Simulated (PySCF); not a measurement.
# C7H8 (spiro[2.4]hepta-4,6-diene) at wB97M-V/6-31G(d) (spherical functions)

What is the energy change on altering one bond length of C7H8 (spiro[2.4]hepta-4,6-diene) at wB97M-V/6-31G* (spherical functions)? 

Program for the calculation: PySCF 2.14.0.

2 further runs of the same task are left out: 2 set aside as unsound or not needed.

**1. The system as given**

The species is C7H8 (15 atoms), meant as a singlet with charge 0. SMILES: `C1=CC2(C=C1)CC2`. The coordinates come from a GFN2-xTB relaxation.

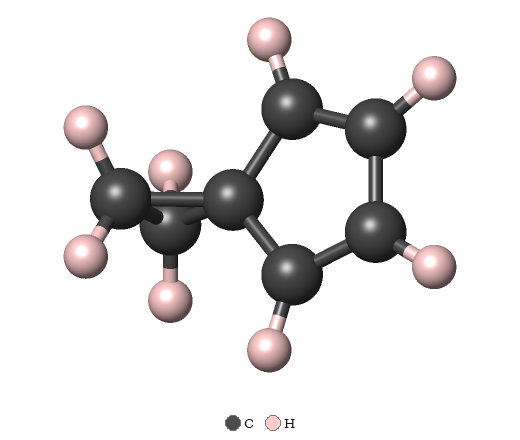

The structure, seen from a chosen angle (carbon dark grey, hydrogen pink).

**2. The energy at wB97M-V/6-31G(d) (spherical functions)**

job.py reads:

```python
# C1=CC2(C=C1)CC2
from pyscf import gto, dft

system = gto.M(
    atom=[
    ('C', (-0.372350, -1.974850, 0.136570)),
    ('C', (-0.442120, -0.861860, 0.886980)),
    ('C', (0.018160, 0.277340, 0.079870)),
    ('C', (0.361270, -0.308060, -1.224280)),
    ('C', (0.127020, -1.630640, -1.175380)),
    ('C', (0.798110, 1.434470, 0.679750)),
    ('C', (-0.587480, 1.663870, 0.212650)),
    ('H', (-0.637420, -2.972370, 0.437810)),
    ('H', (-0.770570, -0.772140, 1.905920)),
    ('H', (0.735820, 0.265650, -2.051790)),
    ('H', (0.278290, -2.341480, -1.967880)),
    ('H', (1.617080, 1.824630, 0.095360)),
    ('H', (0.990550, 1.394110, 1.740730)),
    ('H', (-1.371210, 1.785070, 0.944470)),
    ('H', (-0.745130, 2.216260, -0.700760)),
],
    basis='6-31g*',
    max_memory=1860,
    verbose=3,
)

ks = dft.RKS(system, xc='wb97m-v')
ks.grids.level = 5
ks.nlcgrids.level = 1
ks.conv_tol = 1e-10
ks.kernel()
if not ks.converged:
    ks = ks.newton().run(ks.mo_coeff, ks.mo_occ)

e_tot = ks.e_tot
print('Final energy', e_tot)
```

Run with:

```bash
$ OMP_NUM_THREADS=1 python job.py
```

Output:

```text
converged SCF energy = -271.359925573781
Final energy -271.3599255737805
```

It took 5.8 min on 1 thread of Intel Xeon at 2.70GHz, shared host; peak memory 0.73 GiB.

**3. The distorted shape at the same level**

run.py reads:

```python
from pyscf import gto, dft

mol = gto.M(
    atom='''
C     -1.046664    -2.120001     2.055179
C     -1.178511    -0.016754     3.473249
C     -0.308708     2.136022     1.948032
C      0.339676     1.029776    -0.516455
C     -0.102992    -1.469538    -0.424047
C      1.165184     4.322680     3.081641
C     -1.453201     4.756184     2.198950
H     -1.547574    -4.005040     2.624440
H     -1.799191     0.152792     5.398766
H      1.047473     2.113931    -2.080222
H      0.525892    -4.424756    -3.718754
H      2.712813     5.059976     1.977304
H      1.528843     4.246411     5.086602
H     -2.934236     4.985218     3.581889
H     -1.751117     5.800049     0.472855
''',
    max_memory=1860,
    basis='6-31g*',
    verbose=4,
    unit='bohr',
)

ks = dft.RKS(mol, xc='wb97m-v')
ks.grids.level = 5
ks.nlcgrids.level = 1
ks.conv_tol = 1e-10
ks.kernel()
if not ks.converged:
    ks = ks.newton().run(ks.mo_coeff, ks.mo_occ)

energy = ks.e_tot
print('Final energy', energy)
```

Run with:

```bash
$ OMP_NUM_THREADS=1 python run.py
```

Output:

```text
PySCF version 2.14.0

[INPUT] num. atoms = 15
[INPUT] num. electrons = 50
[INPUT] charge = 0
[INPUT] spin (= nelec alpha-beta = 2S) = 0
[INPUT] symmetry False subgroup None
[INPUT] Mole.unit = bohr
[INPUT] Symbol           X                Y                Z      unit          X                Y                Z       unit  Magmom
[INPUT]  1 C     -0.553870736290  -1.121856216328   1.087553891161 AA   -1.046664000000  -2.120001000000   2.055179000000 Bohr   0.0
[INPUT]  2 C     -0.623641164019  -0.008865834992   1.837964218651 AA   -1.178511000000  -0.016754000000   3.473249000000 Bohr   0.0
[INPUT]  3 C     -0.163361238429   1.130334164424   1.030854140543 AA   -0.308708000000   2.136022000000   1.948032000000 Bohr   0.0
[INPUT]  4 C      0.179748798296   0.544933991552  -0.273296216466 AA    0.339676000000   1.029776000000  -0.516455000000 Bohr   0.0
[INPUT]  5 C     -0.054501019307  -0.777646020181  -0.224396008759 AA   -0.102992000000  -1.469538000000  -0.424047000000 Bohr   0.0
[INPUT]  6 C      0.616588819329   2.287463746100   1.630734189437 AA    1.165184000000   4.322680000000   3.081641000000 Bohr   0.0
[INPUT]  7 C     -0.769000852086   2.516864183742   1.163634227953 AA   -1.453201000000   4.756184000000   2.198950000000 Bohr   0.0
[INPUT]  8 H     -0.818940893012  -2.119375896823   1.388793839427 AA   -1.547574000000  -4.005040000000   2.624440000000 Bohr   0.0
[INPUT]  9 H     -0.952090875292   0.080854044411   2.856903934290 AA   -1.799191000000   0.152792000000   5.398766000000 Bohr   0.0
[INPUT] 10 H      0.554298840654   1.118644110657  -1.100806076054 AA    1.047473000000   2.113931000000  -2.080222000000 Bohr   0.0
[INPUT] 11 H      0.278290061805  -2.341480039082  -1.967879869818 AA    0.525892000000  -4.424756000000  -3.718754000000 Bohr   0.0
[INPUT] 12 H      1.435558817088   2.677623987002   1.046344215861 AA    2.712813000000   5.059976000000   1.977304000000 Bohr   0.0
[INPUT] 13 H      0.809028874675   2.247103929400   2.691713859420 AA    1.528843000000   4.246411000000   5.086602000000 Bohr   0.0
[INPUT] 14 H     -1.552730822661   2.638063757068   1.895454030845 AA   -2.934236000000   4.985218000000   3.581889000000 Bohr   0.0
[INPUT] 15 H     -0.926651210055   3.069253753019   0.250224090070 AA   -1.751117000000   5.800049000000   0.472855000000 Bohr   0.0

nuclear repulsion = 273.349188270422
number of shells = 58
number of NR pGTOs = 221
number of NR cGTOs = 114
basis = 6-31g*
ecp = {}

******** <class 'pyscf.dft.rks.RKS'> ********
method = RKS
initial guess = minao
damping factor = 0
level_shift factor = 0
DIIS = <class 'pyscf.scf.diis.CDIIS'>
diis_start_cycle = 1
diis_space = 8
diis_damp = 0
SCF conv_tol = 1e-10
SCF conv_tol_grad = None
SCF max_cycles = 50
direct_scf = True
direct_scf_tol = 1e-13
XC library pyscf.dft.libxc version 7.0.0
    S. Lehtola, C. Steigemann, M. J.T. Oliveira, and M. A.L. Marques.,  SoftwareX 7, 1–5 (2018)
XC functionals = wb97m-v
radial grids:
    Treutler-Ahlrichs [JCP 102, 346 (1995); DOI:10.1063/1.469408] (M4) radial grids

becke partition: Becke, JCP 88, 2547 (1988); DOI:10.1063/1.454033
pruning grids: <function nwchem_prune>
grids dens level: 5
symmetrized grids: False
atomic radii adjust function: <function treutler_atomic_radii_adjust>
** Following is NLC and NLC Grids **
NLC functional = wb97m-v
radial grids:
    Treutler-Ahlrichs [JCP 102, 346 (1995); DOI:10.1063/1.469408] (M4) radial grids

becke partition: Becke, JCP 88, 2547 (1988); DOI:10.1063/1.454033
pruning grids: <function nwchem_prune>
grids dens level: 1
symmetrized grids: False
atomic radii adjust function: <function treutler_atomic_radii_adjust>
small_rho_cutoff = 0
Set gradient conv threshold to 1e-05
Initial guess from minao.
tot grids = 489168
tot grids = 56040
init E= -272.837421027417
  HOMO = -0.229623478616766  LUMO = -0.126097779315633  gap/eV = 2.81708
cycle= 1 E= -271.132533763001  delta_E=  1.7  |g|= 0.276  |ddm|= 3.71
  HOMO = -0.26719691468211  LUMO = -0.0237941682541676  gap/eV = 6.62333
cycle= 2 E= -271.15195503234  delta_E= -0.0194  |g|= 0.195  |ddm|= 0.557
  HOMO = -0.317111496154445  LUMO = -0.0354459660676114  gap/eV = 7.66451
cycle= 3 E= -271.161730285464  delta_E= -0.00978  |g|= 0.0841  |ddm|= 0.277
  HOMO = -0.309478053364205  LUMO = -0.025098290562064  gap/eV = 7.73837
cycle= 4 E= -271.163780452283  delta_E= -0.00205  |g|= 0.0349  |ddm|= 0.102
  HOMO = -0.308278216920725  LUMO = -0.0273461285783951  gap/eV = 7.64455
cycle= 5 E= -271.16412713331  delta_E= -0.000347  |g|= 0.0065  |ddm|= 0.0425
  HOMO = -0.308629998355527  LUMO = -0.0269080532639214  gap/eV = 7.66604
cycle= 6 E= -271.164142852367  delta_E= -1.57e-05  |g|= 0.00273  |ddm|= 0.00943
  HOMO = -0.308543128811722  LUMO = -0.0268124309404048  gap/eV = 7.66628
cycle= 7 E= -271.164146295714  delta_E= -3.44e-06  |g|= 0.000705  |ddm|= 0.00436
  HOMO = -0.308639469609276  LUMO = -0.0268270254537217  gap/eV = 7.66851
cycle= 8 E= -271.164146734476  delta_E= -4.39e-07  |g|= 0.000295  |ddm|= 0.00188
  HOMO = -0.308634846964078  LUMO = -0.0268326811309541  gap/eV = 7.66823
cycle= 9 E= -271.164146782516  delta_E= -4.8e-08  |g|= 9.15e-05  |ddm|= 0.000599
  HOMO = -0.308645740966622  LUMO = -0.0268327923165219  gap/eV = 7.66852
cycle= 10 E= -271.164146788795  delta_E= -6.28e-09  |g|= 2.77e-05  |ddm|= 0.000227
  HOMO = -0.308649538371542  LUMO = -0.0268332022411117  gap/eV = 7.66861
cycle= 11 E= -271.164146789412  delta_E= -6.18e-10  |g|= 9.84e-06  |ddm|= 8.69e-05
  HOMO = -0.308649539366625  LUMO = -0.0268333444258015  gap/eV = 7.66861
cycle= 12 E= -271.164146789451  delta_E= -3.84e-11  |g|= 4.9e-06  |ddm|= 1.55e-05
  HOMO = -0.30864925132824  LUMO = -0.0268335747630006  gap/eV = 7.66860
Extra cycle  E= -271.164146789456  delta_E= -5.8e-12  |g|= 3.77e-06  |ddm|= 1.01e-05
converged SCF energy = -271.164146789456
Final energy -271.1641467894563
```

Wall time 5.8 min (1 thread of Intel Xeon at 2.70GHz, shared host); peak memory 0.73 GiB.

**4. Results**

Level: wB97M-V/6-31G* (spherical functions).

```
                                                          quantity          value
                                         first shape: total energy  -271.35993 Eh
                                        first shape: dipole moment         0.99 D
                                          first shape: HOMO energy       -8.02 eV
                                          first shape: LUMO energy        2.01 eV
                                        first shape: HOMO–LUMO gap       10.03 eV
                                     distorted shape: total energy  -271.16415 Eh
                                    distorted shape: dipole moment         2.67 D
                                      distorted shape: HOMO energy       -8.40 eV
                                      distorted shape: LUMO energy       -0.73 eV
                                    distorted shape: HOMO–LUMO gap        7.67 eV
energy change with the C5–H11 bond stretched from 1.075 to 2.366 Å       5.327 eV
```

**Reading.** With the C5–H11 bond stretched from 1.075 to 2.366 Å the energy rises by 5.33 eV (123 kcal/mol). The first shape isn't relaxed at this level, so the change isn't measured from a minimum. A restricted reference can't describe the breaking bond well at this length. Mulliken charges (first shape) run from -0.31 on C6 to +0.17 on H12. Mulliken charges (distorted shape) run from -0.31 on C6 to +0.18 on H12; they depend strongly on the basis.
